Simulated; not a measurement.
# H_i (bond centre, by P) (+1) in a 54-atom cell of BP (F-43m)

How does the lattice of BP (F-43m) respond to H_i (bond centre, by P) at charge +1, and which states lie at the filling edge? The model is a cell of 54 host atoms with 1 H put in.

Calculated with an electronic-structure code; plane-wave PAW DFT, r2SCAN; relaxation and single points of a defect supercell at fixed charge in a uniform background.

## Step 1: Set-up

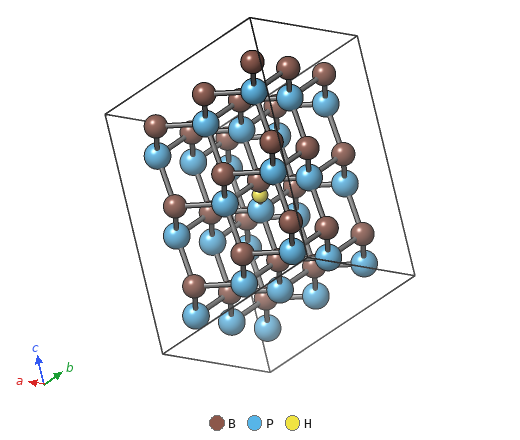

The starting structure, seen slightly off an axis (boron brown, phosphorus blue, hydrogen yellow).

The cell holds 55 atoms: 27 B, 27 P and 1 H. Cell: a = 9.623 Å, b = 9.623 Å, c = 9.623 Å, α = 60.0°, β = 60.0°, γ = 60.0°. It derives from BP (space group F-43m). Nearest the centre at fractional (0.292, 0.625, 0.625): H55 at 0.00 Å, B35 at 0.98 Å, P10 at 0.98 Å, P28 at 2.47 Å, P16 at 2.47 Å, P12 at 2.47 Å, B29 at 2.47 Å, B33 at 2.47 Å. The cell carries charge +1.

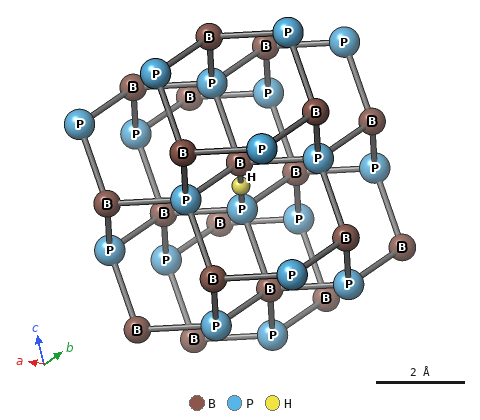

The atoms within 5 Å of the centre.

Coordinates:

```xyz
55
Lattice="0.0000 6.8048 6.8048 6.8048 0.0000 6.8048 6.8048 6.8048 0.0000" Properties=species:S:1:pos:R:3 pbc="T T T"
B     0.0000    0.0000    0.0000
P     3.4024    3.4024    3.4024
B     2.2683    2.2683    0.0000
P     5.6707    5.6707    3.4024
B     4.5365    4.5365    0.0000
P     7.9389    7.9389    3.4024
B     2.2683    0.0000    2.2683
P     5.6707    3.4024    5.6707
B     4.5365    2.2683    2.2683
P     7.9389    5.6707    5.6707
B     6.8048    4.5365    2.2683
P    10.2072    7.9389    5.6707
B     4.5365    0.0000    4.5365
P     7.9389    3.4024    7.9389
B     6.8048    2.2683    4.5365
P    10.2072    5.6707    7.9389
B     9.0731    4.5365    4.5365
P    12.4755    7.9389    7.9389
B     0.0000    2.2683    2.2683
P     3.4024    5.6707    5.6707
B     2.2683    4.5365    2.2683
P     5.6707    7.9389    5.6707
B     4.5365    6.8048    2.2683
P     7.9389   10.2072    5.6707
B     2.2683    2.2683    4.5365
P     5.6707    5.6707    7.9389
B     4.5365    4.5365    4.5365
P     7.9389    7.9389    7.9389
B     6.8048    6.8048    4.5365
P    10.2072   10.2072    7.9389
B     4.5365    2.2683    6.8048
P     7.9389    5.6707   10.2072
B     6.8048    4.5365    6.8048
P    10.2072    7.9389   10.2072
B     9.0731    6.8048    6.8048
P    12.4755   10.2072   10.2072
B     0.0000    4.5365    4.5365
P     3.4024    7.9389    7.9389
B     2.2683    6.8048    4.5365
P     5.6707   10.2072    7.9389
B     4.5365    9.0731    4.5365
P     7.9389   12.4755    7.9389
B     2.2683    4.5365    6.8048
P     5.6707    7.9389   10.2072
B     4.5365    6.8048    6.8048
P     7.9389   10.2072   10.2072
B     6.8048    9.0731    6.8048
P    10.2072   12.4755   10.2072
B     4.5365    4.5365    9.0731
P     7.9389    7.9389   12.4755
B     6.8048    6.8048    9.0731
P    10.2072   10.2072   12.4755
B     9.0731    9.0731    9.0731
P    12.4755   12.4755   12.4755
H     8.5060    6.2377    6.2377
```

Known beforehand: the electronic dielectric constant, 9.31, and the static one, 9.42, computed on the host (DFPT, PBEsol, on the r2SCAN cell), and a cell off the functional's own equilibrium shifts the ionic part.

The cell's shortest repeat is 9.6 Å.

## Step 2: Geometry, r2SCAN

Random displacements of about 0.05 Å break the site symmetry at the start, so that the relaxation can reach a distorted minimum if there is one. Forces are taken on a 2×2×2 shifted mesh. The cell holds 1 electron fewer than the neutral one, with a uniform background that keeps it neutral on the whole.

The input, qp1.relax/input.yaml:

```yaml
crystal:
  lattice:
    - [0.0, 2.26826757, 2.26826757]
    - [2.26826757, 0.0, 2.26826757]
    - [2.26826757, 2.26826757, 0.0]
  atoms:
    - { symbol: B, position: [0.0, 0.0, 0.0] }
    - { symbol: P, position: [0.75, 0.75, 0.75] }
  supercell: [3, 3, 3]
  defects: [{ interstitial: { symbol: H, position: [0.291667, 0.625, 0.625] } }]
total_charge: 1
basis:
  ecutwfc: 500
  xc_grid: 2
hamiltonian:
  xc: r2scan
kpoints:
  mp_grid: { grid: [2, 2, 2], shift: [0.5, 0.5, 0.5] }
scf:
  occupations: { method: fixed }
  max_iter: 60
output:
  forces: true
  charged_corrections: { epsilon: 9.31, static_epsilon: 9.42 }
relax:
  f_tol: 0.02
  max_steps: 80
  random_displacement: { amplitude: 0.05, seed: 5829 }
checkpoint:
  write: "../qp1.relax.run"
  compress: false
  write_wavefunctions: true
  write_every: 100000
```

Command:

```
> dft run input.yaml --threads 4 --pin off --max-ram 7536MiB --backend cpu --events-out ev --progress --plain --runs-dir out
```

Numbers of over 12 decimals in the logs are rounded to 6 here.

What it wrote:

```text
[... repeated set-up lines and file paths are left out, and long positions are rounded to six places ...]
Engine: dft, aarch64-unknown-linux-gnu
Pseudopotentials: kind: paw
Pseudopotential: B, paw, valence charge 3, recommended cutoff 500 eV (meta_gga), B.paw
Pseudopotential: P, paw, valence charge 5, recommended cutoff 500 eV (meta_gga), P.paw
Pseudopotential: H, paw, valence charge 1, recommended cutoff 500 eV (meta_gga), H.paw
Functional definition: r2SCAN
  parameter k0 = 0.174
  parameter k1 = 0.065
  parameter a1 = 4.9479
  exchange = r2scan_x(k0 = k0, k1 = k1, a1 = a1)
  correlation = r2scan_c
Crystal: 55 atoms, lattice volume = 630.197 Å³
Basis set: ecut = 500 eV, 16049 PW (Γ), exchange–correlation on 144×144×144 points (8 copies of the dense FFT grid, shifted against one another)
Bands: 163, of which v1, the nominal top of the filled ones, is band 108 counted from 1 (107 counted from 0)
Symmetry: 1 space group operations
k-points: 4 of 8 (time reversal used)
Non-local potential: B, projectors of the file, l = 0: 2, l = 1: 2, l = 2: 1
Non-local potential: P, projectors of the file, l = 0: 2, l = 1: 2, l = 2: 2
Non-local potential: H, projectors of the file, l = 0: 2, l = 1: 1
PAW form: soft (Blöchl's): semilocal exchange-correlation on the pseudo side does not see the compensation charge
PAW frozen core: B, regenerated for the run's functional (the file was generated under x = pbe(κ = 0.804, μ = 0.219515), c = pbe(β = 0.066725))
PAW frozen core: P, regenerated for the run's functional (the file was generated under x = pbe(κ = 0.804, μ = 0.219515), c = pbe(β = 0.066725))
PAW one-centre angular grid: B, 302 points (default); XC on 160 Gauss nodes
PAW one-centre angular grid: P, 302 points (default); XC on 160 Gauss nodes
PAW one-centre angular grid: H, 302 points (default); XC on 160 Gauss nodes
Initial density: superposition of atomic densities (neutral atoms scaled as one to the charged cell's electrons: chi_scale 0, normalization atom), corrected by the library's trained network
Initial wavefunctions: pseudopotential atomic-orbital guess
Functional: x = r2scan, c = r2scan; τ floored in thin density (d = 2e-4 eV/Å³)
SCF iter   1: F=—  HF=-24766.150800 eV  |F-HF|=—  |Δ(HF+E_count)|=         —  Δρ=9.81e-3  dr2=1.55e0  dr2_τ=3.64e0  ethr=1.77e-3  ⟨swp⟩=6.0  Hψ=2322  notcnv=0  defer=204
preconditioner: auto → Resta (q_TF=auto, 2.282 Å⁻¹)  ε∞=4.5  [insulator: Δε(μ)=1.764 eV  Ē_g=11.570 eV  n_scr=136 (ndim 8)  ℏωp=21.7 eV  f_vac=0.000  ε∞_Penn≈4.5]
SCF iter   2: F=—  HF=-24766.626239 eV  |F-HF|=—  |Δ(HF+E_count)|=   4.75e-1  Δρ=5.56e-3  dr2=2.72e-1  dr2_τ=5.15e-3  ethr=7.15e-4  ⟨swp⟩=3.2  Hψ=1141  notcnv=0  defer=211
SCF iter   3: F=—  HF=-24766.560393 eV  |F-HF|=—  |Δ(HF+E_count)|=   6.58e-2  Δρ=1.46e-3  dr2=8.81e-3  dr2_τ=6.98e-4  ethr=1.26e-4  ⟨swp⟩=4.8  Hψ=925  notcnv=0  defer=212
SCF iter   4: F=—  HF=-24766.561257 eV  |F-HF|=—  |Δ(HF+E_count)|=   8.64e-4  Δρ=3.12e-4  dr2=4.65e-4  dr2_τ=2.57e-5  ethr=4.08e-6  ⟨swp⟩=3.0  Hψ=1099  notcnv=0  defer=212
SCF iter   5: F=—  HF=-24766.561374 eV  |F-HF|=—  |Δ(HF+E_count)|=   1.17e-4  Δρ=4.76e-5  dr2=1.71e-5  dr2_τ=1.15e-6  ethr=2.15e-7  ⟨swp⟩=2.0  Hψ=897  notcnv=0  defer=212
SCF iter   6: F=-24766.561380 eV  HF=-24766.561380 eV  |F-HF|=2.73e-7  |Δ(HF+E_count)|=   5.99e-6  Δρ=1.34e-5  dr2=1.41e-6  dr2_τ=1.01e-7  ethr=4.63e-9  ⟨swp⟩=5.0  Hψ=1972  notcnv=0
SCF 1 converged in 6 iterations: F = -24766.561380 eV  dr2 = 1.41e-6
  greatest PAW one-centre occupation: 0.788 electrons in one spin orbital (limit 2), on the P atom at site 9 (counted from 0), in its partial waves of l = 0
relax step   1: F+E_penalty+E_count = -24766.56137987 eV  Δ(F+E_penalty+E_count) = +0.000e0 eV  max|allowed force component| = 1.910e1 eV/Å  Δτ_max = 0.0000 Å  (6 SCF iters, dr2 threshold 1.00e-5 eV, accepted)
[... the SCF cycles and remarks between the steps are left out from here to the last step ...]
relax step   2: F+E_penalty+E_count = -24771.75512187 eV  Δ(F+E_penalty+E_count) = -5.194e0 eV  max|allowed force component| = 7.239e0 eV/Å  Δτ_max = 0.1489 Å  (5 SCF iters, dr2 threshold 1.00e-4 eV, accepted)
relax step   3: F+E_penalty+E_count = -24773.54933161 eV  Δ(F+E_penalty+E_count) = -1.794e0 eV  max|allowed force component| = 2.822e0 eV/Å  Δτ_max = 0.1594 Å  (5 SCF iters, dr2 threshold 1.00e-4 eV, accepted)
relax step   4: F+E_penalty+E_count = -24773.89513513 eV  Δ(F+E_penalty+E_count) = -3.458e-1 eV  max|allowed force component| = 4.218e-1 eV/Å  Δτ_max = 0.2000 Å  (5 SCF iters, dr2 threshold 1.00e-4 eV, accepted)
relax step   5: F+E_penalty+E_count = -24773.94659464 eV  Δ(F+E_penalty+E_count) = -5.146e-2 eV  max|allowed force component| = 1.960e-1 eV/Å  Δτ_max = 0.1644 Å  (5 SCF iters, dr2 threshold 1.11e-5 eV, accepted)
relax step   6: F+E_penalty+E_count = -24773.95702013 eV  Δ(F+E_penalty+E_count) = -1.043e-2 eV  max|allowed force component| = 2.115e-1 eV/Å  Δτ_max = 0.1170 Å  (5 SCF iters, dr2 threshold 2.40e-6 eV, accepted)
relax step   7: F+E_penalty+E_count = -24773.96159209 eV  Δ(F+E_penalty+E_count) = -4.572e-3 eV  max|allowed force component| = 6.812e-2 eV/Å  Δτ_max = 0.0589 Å  (4 SCF iters, dr2 threshold 9.66e-6 eV, accepted)
relax step   8: F+E_penalty+E_count = -24773.96194132 eV  Δ(F+E_penalty+E_count) = -3.492e-4 eV  max|allowed force component| = 1.045e-1 eV/Å  Δτ_max = 0.0689 Å  (5 SCF iters, dr2 threshold 4.81e-7 eV, accepted)
relax step   9: F+E_penalty+E_count = -24773.96272635 eV  Δ(F+E_penalty+E_count) = -7.850e-4 eV  max|allowed force component| = 5.829e-2 eV/Å  Δτ_max = 0.0290 Å  (4 SCF iters, dr2 threshold 1.13e-6 eV, accepted)
relax step  10: F+E_penalty+E_count = -24773.96327750 eV  Δ(F+E_penalty+E_count) = -5.512e-4 eV  max|allowed force component| = 1.783e-2 eV/Å  Δτ_max = 0.0544 Å  (5 SCF iters, dr2 threshold 1.06e-6 eV, accepted)
relax step  11: F+E_penalty+E_count = -24773.96327752 eV  Δ(F+E_penalty+E_count) = -1.319e-8 eV  max|allowed force component| = 1.782e-2 eV/Å  Δτ_max = 0.0000 Å  (2 SCF iters, accepted)
relax step  12: F+E_penalty+E_count = -24773.96344240 eV  Δ(F+E_penalty+E_count) = -1.649e-4 eV  max|allowed force component| = 4.605e-2 eV/Å  Δτ_max = 0.0608 Å  (5 SCF iters, accepted)
relax step  13: F+E_penalty+E_count = -24773.96359063 eV  Δ(F+E_penalty+E_count) = -1.482e-4 eV  max|allowed force component| = 2.304e-2 eV/Å  Δτ_max = 0.0036 Å  (3 SCF iters, dr2 threshold 2.12e-6 eV, accepted)
relax step  14: F+E_penalty+E_count = -24773.96364404 eV  Δ(F+E_penalty+E_count) = -5.341e-5 eV  max|allowed force component| = 1.845e-2 eV/Å  Δτ_max = 0.0149 Å  (4 SCF iters, accepted)
relax step  15: F+E_penalty+E_count = -24773.96370262 eV  Δ(F+E_penalty+E_count) = -5.858e-5 eV  max|allowed force component| = 7.272e-3 eV/Å  Δτ_max = 0.0171 Å  (5 SCF iters, accepted)
SCF iter   1: F=—  HF=-24773.963474 eV  |F-HF|=—  |Δ(HF+E_count)|=         —  Δρ=7.89e-4  dr2=1.86e-3  dr2_τ=3.04e-4  ethr=8.64e-6  ⟨swp⟩=6.0  Hψ=1344  notcnv=0  defer=212
SCF iter   2: F=—  HF=-24773.963913 eV  |F-HF|=—  |Δ(HF+E_count)|=   4.39e-4  Δρ=4.44e-4  dr2=5.80e-4  dr2_τ=1.41e-5  ethr=8.61e-7  ⟨swp⟩=2.0  Hψ=1070  notcnv=0  defer=212
SCF iter   3: F=—  HF=-24773.963963 eV  |F-HF|=—  |Δ(HF+E_count)|=   5.07e-5  Δρ=2.39e-5  dr2=2.56e-6  dr2_τ=1.49e-7  ethr=2.68e-7  ⟨swp⟩=2.0  Hψ=736  notcnv=0  defer=204
SCF iter   4: F=—  HF=-24773.963748 eV  |F-HF|=—  |Δ(HF+E_count)|=   2.15e-4  Δρ=8.02e-6  dr2=2.42e-7  dr2_τ=1.55e-8  ethr=4.63e-11  ⟨swp⟩=7.0  Hψ=2426  notcnv=0
SCF iter   5: F=-24773.963748 eV  HF=-24773.963748 eV  |F-HF|=3.91e-9  |Δ(HF+E_count)|=   2.71e-7  Δρ=1.11e-6  dr2=1.02e-8  dr2_τ=1.23e-9  ethr=4.63e-11  ⟨swp⟩=5.0  Hψ=1971  notcnv=0
SCF 16 converged in 5 iterations: F = -24773.963748 eV  dr2 = 1.02e-8
relax step  16: F+E_penalty+E_count = -24773.96374840 eV  Δ(F+E_penalty+E_count) = -4.578e-5 eV  max|allowed force component| = 5.819e-3 eV/Å  Δτ_max = 0.0378 Å  (5 SCF iters, accepted)
NSCF: frozen V_eff on 4 k-points
the band table was solved once a step of the walk had ended and its energy, with any forces and stress, was formed, with the checks that follow a solve (3744 applications of the Hamiltonian). They found nothing against the state; [...]
iter 1 solved again at ethr=4.77e-12 eV; its pass at ethr=3.10e-3 eV (dr2=1.03e-8 eV) is discarded
SCF iter   1: F=—  HF=-24773.963748 eV  |F-HF|=—  |Δ(HF+E_count)|=         —  Δρ=1.11e-6  dr2=1.03e-8  dr2_τ=1.24e-9  ethr=4.77e-12  ⟨swp⟩=1.0  Hψ=1820  notcnv=0
SCF iter   2: F=-24773.963748 eV  HF=-24773.963748 eV  |F-HF|=5.68e-10  |Δ(HF+E_count)|=  2.91e-11  Δρ=5.42e-7  dr2=1.44e-9  dr2_τ=6.44e-11  ethr=4.76e-12  ⟨swp⟩=3.0  Hψ=1424  notcnv=0
SCF 17 converged in 2 iterations: F = -24773.963748 eV  dr2 = 1.44e-9
NSCF: frozen V_eff on 4 k-points
the band table was solved once a step of the walk had ended and its energy, with any forces and stress, was formed, with the checks that follow a solve (2414 applications of the Hamiltonian). They found nothing against the state; [...]
SCF converged after 2 iterations
Free energy (F): -24773.963748 eV
Harris-Foulkes:  -24773.963748 eV  (|F-HF|=5.68e-10)
Internal energy: -24773.963748 eV  (E = F + TS)
E sigma→0 (E₀):  -24773.963748 eV
Fermi energy:    9.005666 eV
--- Per-component energies (eV) ---
  E_band       = 512.240447
  E_kinetic    = 3284.013837
  E_local      = -1817.004509  (includes V_loc(G=0)·N_el)
  E_nonlocal   = 1192.690650
  E_hartree    = 463.557226
  E_xc         = -2460.387987
  E_vxc        = -2920.646386  (∫ρ·V_xc dr)
  E_paw        = -17707.726261  (= ΣΔE_a)
  E_vpaw       = -287.263626  (= ΣTr[D̂ρ^β])
  E_aug_tail   = -0.000509  (compensation charges beyond the density's cutoff)
  E_vtau       = 133.336533  (kinetic-family band-sum trace: ∫τ·v_τ [+ j·A + Jᵃ·Aᵃ] dr)
  E_ewald      = -7726.155521
  E_core_change = -2.950674  (= ΣΔE_core)
  E_smearing   = -0.000000  (= −TS)
  E_closure    = 0.000000  (closes the sum)
  E_deformation_potential = 16.307025  (in the stress; not in F)
  Σ components = -24773.963748   (vs F -24773.963748, Δ=0.00e0)
--- Forces (eV/Å), atoms counted from 1 ---
  atom   1  B     -0.00021805     0.00094991     0.00069132
  atom   2  P     -0.00045255     0.00011716    -0.00087753
  [... 7 atoms left out ...]
  atom  10  P      0.00302724     0.00276164     0.00393764
  [... 1 atom left out ...]
  atom  12  P     -0.00526644    -0.00472278     0.00149207
  [... 3 atoms left out ...]
  atom  16  P     -0.00339843     0.00167262    -0.00355877
  atom  17  B      0.00293838    -0.00086420    -0.00019690
  [... 10 atoms left out ...]
  atom  28  P      0.00096074     0.00281688     0.00225932
  atom  29  B     -0.00010541     0.00083989     0.00161618
  [... 3 atoms left out ...]
  atom  33  B      0.00137202     0.00265651    -0.00056002
  [... 1 atom left out ...]
  atom  35  B     -0.00054399     0.00064450     0.00148566
  [... 15 atoms left out ...]
  atom  51  B     -0.00002406     0.00029431    -0.00082002
  [... 3 atoms left out ...]
  atom  55  H      0.00580062     0.00007326    -0.00091067
  max |Σ_I F_I| component: 3.91e-3 eV/Å
--- Charged-cell corrections in eV (Makov–Payne, q = +1.000 e, ε = 9.420) ---
  F (periodic)     = -24773.963748  (uncorrected; the corrections below are reported, never added to it)
  E_corr1          = +0.257485  (monopole, q²α_M/2εL)
  F Makov-Payne    = -24773.706264  (F + E_corr1; no measured alignment; for a localised charge, not one spread in a band: unchecked)
  no potential alignment in this run, which stands beside a crystal: run the host's input off dft write-host-input, and read the two finished runs by dft place-levels (neither reads a slab, a wire or a sheet, whose cell leaves a vacuum)
--- Band table (eV) ---
  k-point 0: bands = ["-6.9916", "-5.9983", "-5.5428", "-5.2075", [... 155 left out ...] "15.6430", "15.7881", "15.8118", "16.5146"]
  k-point 1: bands = ["-6.7033", "-6.2469", "-5.9783", "-5.5904", [... 155 left out ...] "15.7095", "15.7519", "15.8692", "15.9075"]
  [... further k-points left out ...]
--- Relaxed structure (16 steps of the walk, 16 accepted, 0 SCFs on fresh bases) ---
  F+E_penalty+E_count = -24773.96374840 eV   max|allowed force component| = 5.819e-3 eV/Å
  atoms:
    - { symbol: B, position: [-0.001495, 0.001076, -0.000324] }
    - { symbol: P, position: [0.248051, 0.250027, 0.248659] }
    [... 7 atoms left out ...]
    - { symbol: P, position: [0.235609, 0.571973, 0.570612] }
    [... 1 atom left out ...]
    - { symbol: P, position: [0.247628, 0.582798, 0.921029] }
    [... 3 atoms left out ...]
    - { symbol: P, position: [0.247651, 0.922516, 0.581480] }
    - { symbol: B, position: [-0.005501, 0.670416, 0.668996] }
    [... 10 atoms left out ...]
    - { symbol: P, position: [0.591547, 0.585158, 0.583775] }
    - { symbol: B, position: [0.331020, 0.328044, 0.666347] }
    [... 3 atoms left out ...]
    - { symbol: B, position: [0.330963, 0.667672, 0.326539] }
    [... 1 atom left out ...]
    - { symbol: B, position: [0.343511, 0.679931, 0.678506] }
    [... 15 atoms left out ...]
    - { symbol: B, position: [0.664260, 0.668756, 0.333850] }
    [... 3 atoms left out ...]
    - { symbol: H, position: [0.358798, 0.599450, 0.595543] }
```

Elapsed: 5.4 min, on 4 threads of Arm Neoverse V1, shared host; peak memory 3 GiB.

Step by step:

```
step  energy less that of the first step (eV)  largest force component (eV/Å)
   1                                   0.0000                         19.1019
   2                                  -5.1937                          7.2390
   3                                  -6.9880                          2.8222
   4                                  -7.3338                          0.4218
   5                                  -7.3852                          0.1960
   6                                  -7.3956                          0.2115
   7                                  -7.4002                          0.0681
   8                                  -7.4006                          0.1045
   9                                  -7.4013                          0.0583
  10                                  -7.4019                          0.0178
  11                                  -7.4019                          0.0178
  12                                  -7.4021                          0.0461
  13                                  -7.4022                          0.0230
  14                                  -7.4023                          0.0184
  15                                  -7.4023                          0.0073
  16                                  -7.4024                          0.0058
```

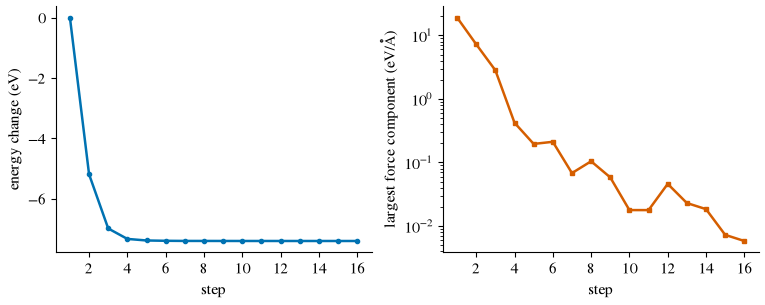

Energy and largest force along the relaxation.

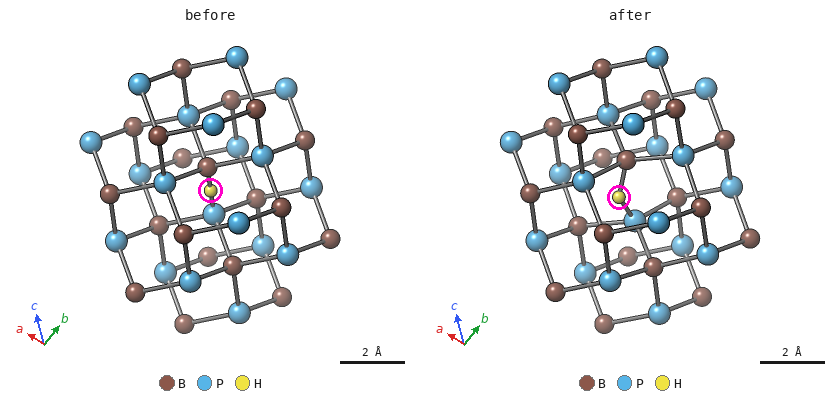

Before and after: the atoms that start within 5 Å of the centre. H55, which moves most, is ringed if it is among them.

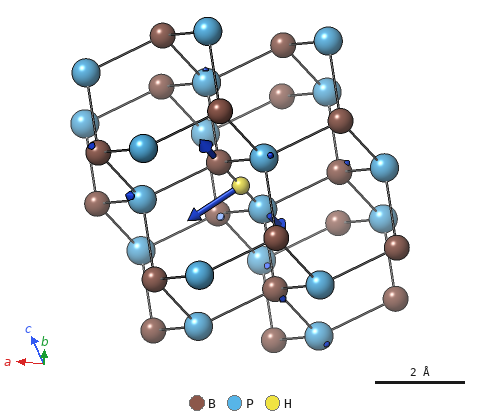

Displacements in the relaxation from the typed sites near the centre, exaggerated, the mean shift taken out; the longest in the cell stands for 0.54 Å.

The atoms that moved most (Å, from the sites as typed, ahead of the random displacement, the mean shift of all atoms taken out):

```
atom      dx      dy      dz  length
 H55  -0.372   0.264   0.281   0.536
 P10  -0.161  -0.177  -0.177   0.298
 B35   0.173   0.158   0.158   0.282
 P28   0.018   0.067   0.066   0.096
 B33  -0.037  -0.054  -0.011   0.067
 B29  -0.036  -0.010  -0.054   0.065
 B53   0.035   0.037   0.037   0.064
 B17   0.044  -0.014  -0.014   0.048
```

The largest force component ends at 0.0058 eV/Å, within the tolerance of 0.02 eV/Å. The energy fell by 7.40 eV, counted from the randomly displaced start.

Neighbours of H55 at the end:

```
atom  distance (Å)
 B35         1.283
 P10         1.481
 P28         2.122
 B33         2.454
 B29         2.469
 P16         2.688
 P12         2.702
 B51         2.882
 B47         2.896
```

(Part 1 of 2 ends here.)

[Logs are printed without paths, hosts, clocks, repeated set-up lines and the standing remarks that a program may print on its own settings, such as how far it seeks lower states.]

[Hosts, paths, dates, database ids (printed as entryN), source tags and the programs' standing remarks are cut or masked in the printed files.]

[A defect's name tells the site on which it was built; relaxed atoms can leave that site.]

[For some hosts the program warned that the k-mesh of the response run may be too coarse for force constants and the static dielectric constant; such warnings are not shown here.]
